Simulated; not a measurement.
# How the atoms sit in Hf₃Si₂

Hf₃Si₂ (space group P4/mbm, No. 127), a = 6.975 Å and c = 3.610 Å. Cell and atoms were relaxed with PBEsol.

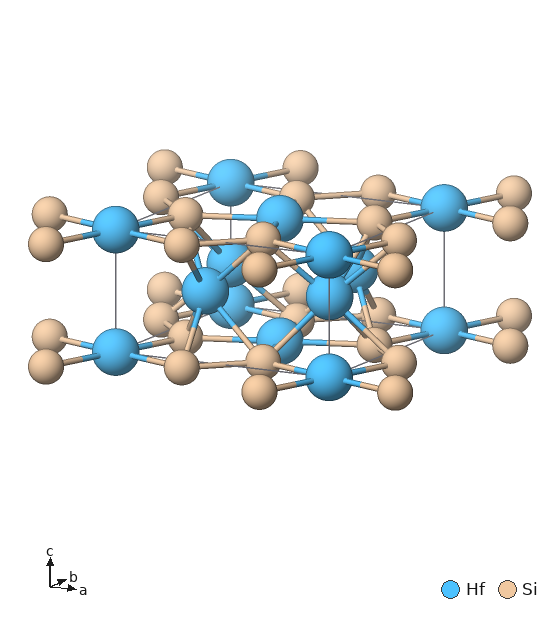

The frame is the conventional cell. Atoms beyond the cell are drawn where they complete the neighbours of those inside.

Of the 6 Hf atoms in the cell, 4 have six Si neighbours, 2.69–2.77 Å away. The other 2 have four Si neighbours, 2.76 Å away, in a flat square. Each Si is bound to eight Hf and one Si. Taken together, the bonds run through the whole crystal in three dimensions.

With 2 formula units in a cell of 175.6 Å³ the density is 11.19 g/cm³. The run says nothing on whether this crystal structure is the stable one.

Run time: 2.1 min on 4 threads of Intel Xeon Platinum 8259CL at 2.50GHz (Skylake/Cascade Lake), shared host (cell relaxation, PBEsol, Hf3Si2, 10 atoms, k-mesh 6×6×11, cutoff 420 eV).
